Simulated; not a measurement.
BN: single-point calculation

System: BN (Pnnm, 8 atoms in the cell).
Method: DFT PBE, scalar-relativistic, plane waves, PAW, PAW set soft_1, no spin polarisation.

The structure derives from an entry of the Crystallography Open Database. Figures and captions count atoms from 1; the log counts them from 0 in places.

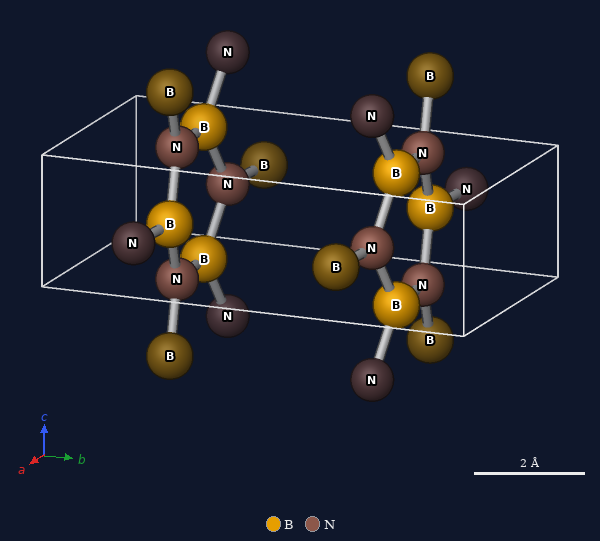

**Figure 1.** The input geometry (ball-and-stick view of the cell of the calculation, set on other vectors, seen slightly off an axis; neighbours outside the cell are drawn fainter). An atom can appear more than once, as a periodic image. Near neighbours in the periodic cell (some may lie outside the picture): B has 3 N at 1.45 to 1.46 Å; N has 3 B at 1.45 to 1.46 Å.

### Input file
```yaml
crystal:
  lattice:
    - [2.511619352, 0.0, 0.0]
    - [0.0, 4.3502523269, 0.0]
    - [0.0, 0.0, 8.4203711562]
  atoms:
    - { symbol: B, position: [0.0, 0.3333333333, 0.2342049718] }
    - { symbol: B, position: [0.5, 0.8333333333, 0.2657950282] }
    - { symbol: B, position: [0.5, 0.1666666667, 0.7342049718] }
    - { symbol: B, position: [1.0, 0.6666666667, 0.7657950282] }
    - { symbol: "N", position: [0.0, 0.3333333333, 0.7540751858] }
    - { symbol: "N", position: [0.5, 0.8333333333, 0.7459248142] }
    - { symbol: "N", position: [0.5, 0.1666666667, 0.2540751858] }
    - { symbol: "N", position: [1.0, 0.6666666667, 0.2459248142] }
basis:
  ecutwfc: 520.0
kpoints:
  mp_grid: { grid: [10, 6, 4] }
hamiltonian:
  xc: pbe
  pseudopotentials: { kind: paw, paw: { folder: soft_1 } }
scf:
  occupations: { method: gaussian, width: 0.05 }
output:
  forces: true
  stress: true
  eigenvalues: true
  write_density: true
  write_potential: true
  elf: true
  volumetric_format: npy
```

Run as:
```bash
dft run input.yaml --threads 2 --pin off --max-ram 4096MiB --backend cpu --events-out ev --progress --plain --runs-dir out
```

### What the program printed
```
Engine: dft, aarch64-unknown-linux-gnu
Pseudopotentials: kind: paw
Pseudopotential: B, paw, valence charge 3, recommended cutoff 420 eV (normal), [file]
Pseudopotential: N, paw, valence charge 5, recommended cutoff 420 eV (normal), [file]
Functional definition: PBE
  parameter kappa = 0.804
  parameter beta = 0.06672455060314922
  exchange = pbe_x(kappa = kappa, mu = beta*pi^2/3)
  correlation = pbe_c(beta = beta)
Crystal: 8 atoms, lattice volume = 92.002 Å³
Basis set: ecut = 520 eV, 2511 PW (Γ), exchange–correlation on 40×72×128 points (8 copies of the dense FFT grid, shifted against one another)
Bands: 24, of which v1, the nominal top of the filled ones, is band 16 counted from 1 (15 counted from 0)
Symmetry: 8 space group operations
Space group: Pnnm (ITA 58), of the structure as read, at distance tolerance 4.5e-5 Å
k-points: 72 of 240
Non-local potential: B, projectors of the file, l = 0: 2, l = 1: 2, l = 2: 1
Non-local potential: N, projectors of the file, l = 0: 2, l = 1: 2, l = 2: 1
PAW form: soft (Blöchl's): semilocal exchange-correlation on the pseudo side does not see the compensation charge
PAW one-centre angular grid: B, 110 points (default); XC on 64 Gauss nodes
PAW one-centre angular grid: N, 110 points (default); XC on 64 Gauss nodes
Initial density: superposition of atomic densities (chi_scale 0.1, normalization cell, long waves kept (reshape's long-wave potential 0.03 eV rms))
Initial wavefunctions: pseudopotential atomic-orbital guess
Functional: x = pbe(κ = 0.804, μ = 0.2195149727645171), c = pbe(β = 0.06672455060314922)
SCF iter   1: F=—  HF=-2174.750029 eV  |F-HF|=—  |Δ(HF+E_count)|=         —  Δρ=1.28e-1  dr2=1.58e1  ethr=3.10e-3  ⟨swp⟩=6.3  Hψ=8897  notcnv=0  defer=7
preconditioner: auto → none  [insulator: Δε(μ)=5.268 eV  Ē_g=16.558 eV  σ=0.050 eV  W_gap=1.00  n_scr=16 (ndim 8)  ℏωp=21.9 eV  f_vac=0.087  D(μ)=0.00/eV (n_scr^D=0)  ε∞_Penn≈2.7]
SCF iter   2: F=—  HF=-2169.761625 eV  |F-HF|=—  |Δ(HF+E_count)|=    4.99e0  Δρ=6.55e-2  dr2=2.23e0  ethr=3.10e-3  ⟨swp⟩=3.6  Hψ=4852  notcnv=0  defer=261
SCF iter   3: F=—  HF=-2169.187260 eV  |F-HF|=—  |Δ(HF+E_count)|=   5.74e-1  Δρ=2.12e-2  dr2=2.43e-1  ethr=3.10e-3  ⟨swp⟩=2.0  Hψ=3345  notcnv=0  defer=261
SCF iter   4: F=—  HF=-2169.155074 eV  |F-HF|=—  |Δ(HF+E_count)|=   3.22e-2  Δρ=6.69e-3  dr2=2.02e-2  ethr=7.58e-4  ⟨swp⟩=3.1  Hψ=2966  notcnv=0  defer=263
SCF iter   5: F=—  HF=-2169.155734 eV  |F-HF|=—  |Δ(HF+E_count)|=   6.61e-4  Δρ=9.41e-4  dr2=4.03e-4  ethr=6.31e-5  ⟨swp⟩=2.9  Hψ=2770  notcnv=0  defer=263
SCF iter   6: F=—  HF=-2169.155806 eV  |F-HF|=—  |Δ(HF+E_count)|=   7.16e-5  Δρ=7.47e-5  dr2=2.95e-6  ethr=1.26e-6  ⟨swp⟩=2.6  Hψ=2584  notcnv=0  defer=263
SCF iter   7: F=—  HF=-2169.155740 eV  |F-HF|=—  |Δ(HF+E_count)|=   6.65e-5  Δρ=9.50e-6  dr2=3.53e-8  ethr=3.13e-10  ⟨swp⟩=15.8  Hψ=16228  notcnv=0
SCF iter   8: F=-2169.155740 eV  HF=-2169.155740 eV  |F-HF|=5.94e-10  |Δ(HF+E_count)|=   4.56e-8  Δρ=5.31e-7  dr2=1.50e-10  ethr=1.10e-10  ⟨swp⟩=6.1  Hψ=9598  notcnv=0
SCF 1 converged in 8 iterations: F = -2169.155740 eV  dr2 = 1.50e-10
  greatest PAW one-centre occupation: 0.797 electrons in one spin orbital (limit 2), on the N atom at site 7 (counted from 0), in its partial waves of l = 0
```

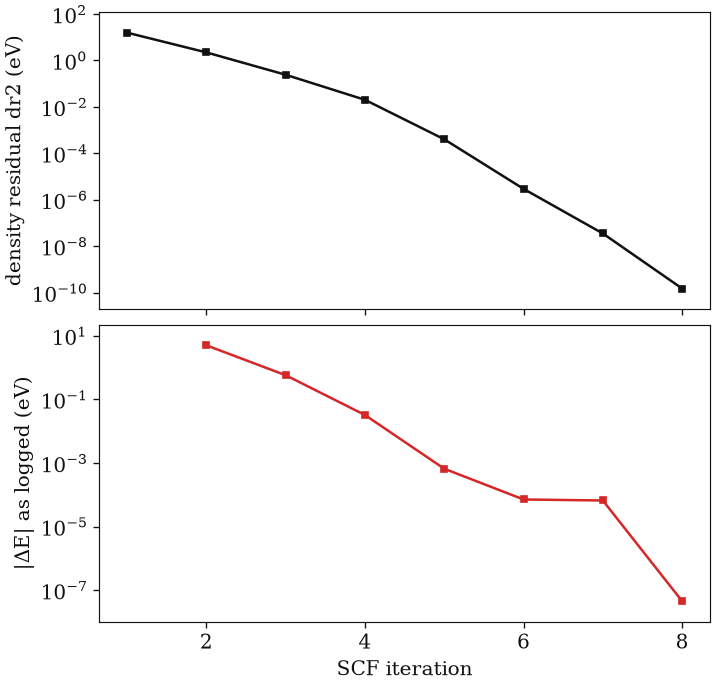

**Figure 2.** Convergence of the self-consistent field: density residual dr2 and size of the energy change against the SCF iteration. The residual falls at every step.

```
SCF converged after 8 iterations
Free energy (F): -2169.155740 eV
Harris-Foulkes:  -2169.155740 eV  (|F-HF|=5.94e-10)
Internal energy: -2169.155740 eV  (E = F + TS)
E sigma→0 (E₀):  -2169.155740 eV
Fermi energy:    4.174960 eV
--- Per-component energies (eV) ---
  E_band       = -144.828681
  E_kinetic    = 720.774610
  E_local      = -1853.793356  (includes V_loc(G=0)·N_el)
  E_nonlocal   = 172.132761
  E_hartree    = 681.233194
  E_xc         = -366.507737
  E_vxc        = -451.867058  (∫ρ·V_xc dr)
  E_paw        = -827.608805  (= ΣΔE_a)
  E_vpaw       = -94.542157  (= ΣTr[D̂ρ^β])
  E_aug_tail   = -0.000109  (compensation charges beyond the density's cutoff)
  E_ewald      = -695.386299
  E_smearing   = -0.000000  (= −TS)
  E_closure    = -0.000000  (closes the sum)
  Σ components = -2169.155740   (vs F -2169.155740, Δ=0.00e0)
--- Forces (eV/Å), atoms counted from 1 ---
  atom   1  B      0.00000000    -0.20270549     2.11099241
  atom   2  B      0.00000000    -0.20270549    -2.11099241
  atom   3  B      0.00000000     0.20270549     2.11099241
  atom   4  B      0.00000000     0.20270549    -2.11099241
  atom   5  N      0.00000000    -0.19819403    -0.73125702
  atom   6  N      0.00000000    -0.19819403     0.73125702
  atom   7  N      0.00000000     0.19819403    -0.73125702
  atom   8  N      0.00000000     0.19819403     0.73125702
  max |Σ_I F_I| component: 8.33e-17 eV/Å
--- Stress (GPa, compression-positive) ---
       -1.433647       0.000000      -0.000000
        0.000000      -1.574938      -0.000000
       -0.000000      -0.000000      -2.179115
  P = ⅓ Tr σ = -1.7292 GPa (-17.292 kbar)
--- Band table (eV; the first three rows and the last of 72) ---
  k-point 0: bands = ["-15.0628", "-15.0241", "-11.9585", "-11.9509", "-6.3218", "-6.3059", "-2.9293", "-2.3350", "-1.4229", "-1.4172", "0.7441", "0.7911", "1.3634", "1.3660", "1.9425", "2.1231", "5.7587", "7.1817", "8.1131", "10.0279", "11.7598", "12.4277", "12.7189", "13.7575"]
  k-point 1: bands = ["-15.0572", "-15.0299", "-11.9573", "-11.9520", "-6.3195", "-6.3082", "-2.8505", "-2.4316", "-1.4221", "-1.4181", "0.7522", "0.7854", "1.3638", "1.3657", "1.9675", "2.0953", "5.9905", "6.9994", "8.2554", "9.5134", "11.8828", "12.3413", "13.0898", "13.7106"]
  k-point 2: bands = ["-15.0436", "-15.0436", "-11.9547", "-11.9547", "-6.3139", "-6.3139", "-2.6498", "-2.6498", "-1.4201", "-1.4201", "0.7700", "0.7700", "1.3647", "1.3647", "2.0299", "2.0299", "6.5214", "6.5214", "8.7290", "8.7290", "12.1409", "12.1409", "13.5183", "13.5183"]
  k-point 71: bands = ["-11.9527", "-11.9527", "-11.9507", "-11.9507", "-6.2653", "-6.2653", "-6.2589", "-6.2589", "-1.5835", "-1.5835", "-1.5816", "-1.5816", "1.6641", "1.6641", "1.7268", "1.7268", "7.0968", "7.0968", "7.1004", "7.1004", "12.2348", "12.2348", "12.2901", "12.2901"]
```

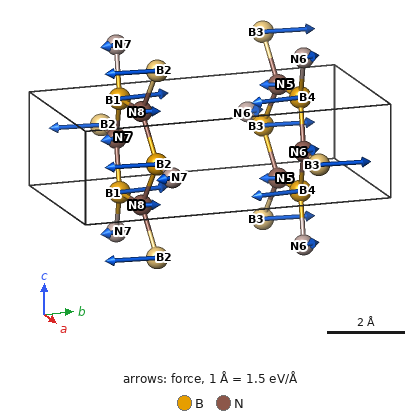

**Figure 3.** Forces on the atoms as blue arrows (ball-and-stick view of the cell of the calculation, set on other vectors, seen slightly off an axis; neighbours outside the cell are drawn fainter; atoms are numbered from 1 in the order of the input). The largest act on all 4 B atoms (2.12 eV/Å); all 4 N atoms (0.76 eV/Å). The geometry is not a stationary point of this energy.

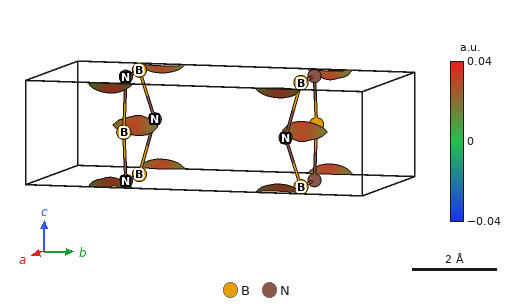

**Figure 4.** Non-covalent interaction (NCI) plot: the surface where the reduced density gradient is 0.5, for densities under 0.05 a.u., coloured by sign(λ₂)ρ; seen slightly off an axis. The outline is the cell set on symmetry axes. The fields are those of the smooth PAW valence density.

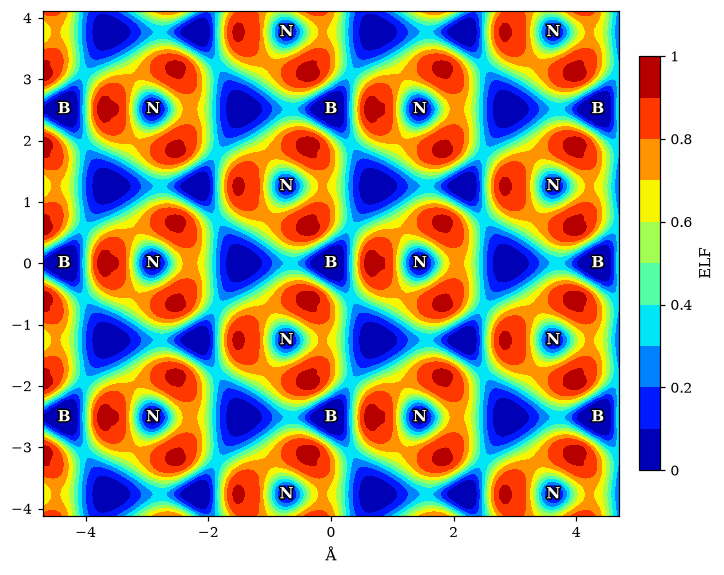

**Figure 5.** ELF on the (010) plane of the conventional cell. The section cuts through B and N sites. B–N (1.45 Å): the ELF peaks at about 0.95 between the atoms, which marks a shared but strongly polarised pair.

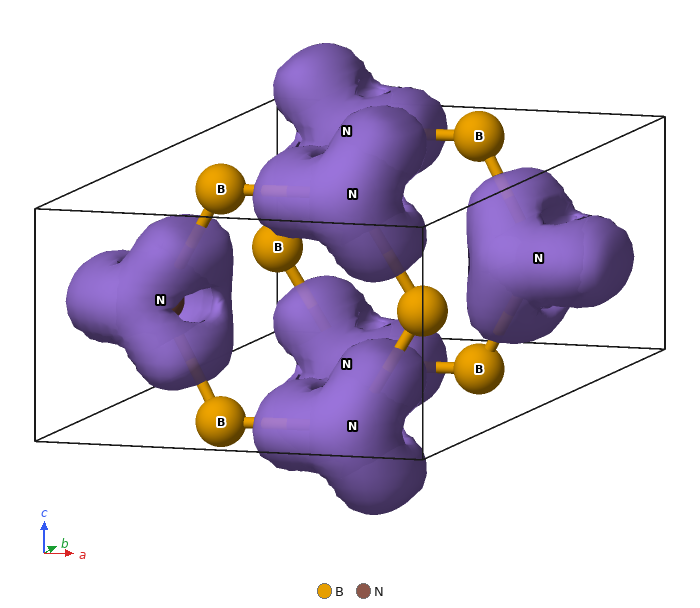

**Figure 6.** Isosurface of the ELF at 0.75 (purple), seen slightly off an axis. Only the valence region is drawn (cores and ρ < 0.01 e/Å³ removed). Sticks mark near contacts. The outline is the cell set on symmetry axes. Along the contacts the grid gives the following. B–N (1.45 Å): the ELF peaks at about 0.95 between the atoms, which marks a shared but strongly polarised pair.

### Results in brief

| quantity | value |
| --- | --- |
| outcome | converged |
| space group (tolerance 0.01 Å) | Pnnm (58) |
| electrons treated | 32 |
| free energy | −2169.1557 eV |
| Fermi energy | 4.175 eV |
| gap on the k-point mesh | 3.17 eV |
| pressure | −1.73 GPa |
| largest force (length of the vector) | 2.121 eV/Å |
| hardware | 2 threads of Arm Neoverse N1, 98 GiB of memory available, shared host |
| wall time | 19 s (CPU time 37 s) |
| peak memory | 0.45 GiB |
